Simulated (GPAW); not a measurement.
# The L₃ edge of Ag beside the emission into the same level

Silver (Ag) in the cubic space group Fm3̄m, a = 4.085 Å. The absorbing Ag atom has 12 Ag at 2.89 Å as nearest neighbours. The Ag L₃ edge was computed with PBE in GPAW, from dipole transitions into the empty bands. The core level stays filled, so the final states are those of the ground state. The lines are broadened by a Gaussian of 2.4 eV full width that widens to 3.5 eV at 25 eV.

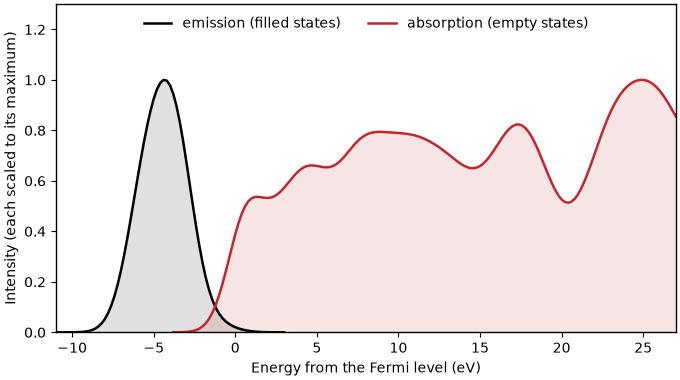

The emission is strongest 4.3 eV below the Fermi level, the absorption 24.9 eV above it. There is no gap on the mesh used, so the filled and empty parts meet. Both parts show d and s states of the Ag atom: emission the filled ones, absorption the empty ones. Small even ripples can come from the mesh. The L₂ edge, which follows at higher energy, isn't included. The missing core hole would change the absorption, in the first few eV most of all.

Measured cost of the runs behind these results (GPAW, PBE, Ag, 1 atom, cutoff 430 eV), all on 4 MPI ranks of Arm Neoverse V2, shared host:

| run | k-mesh | spectrum's k-mesh | empty bands | wall time |
| --- | --- | --- | --- | --- |
| SCF | 10×10×10 | – | – | 4.3 s |
| core-level spectrum | 14×14×14 | 11×11×11 | 14 | 6.8 s |
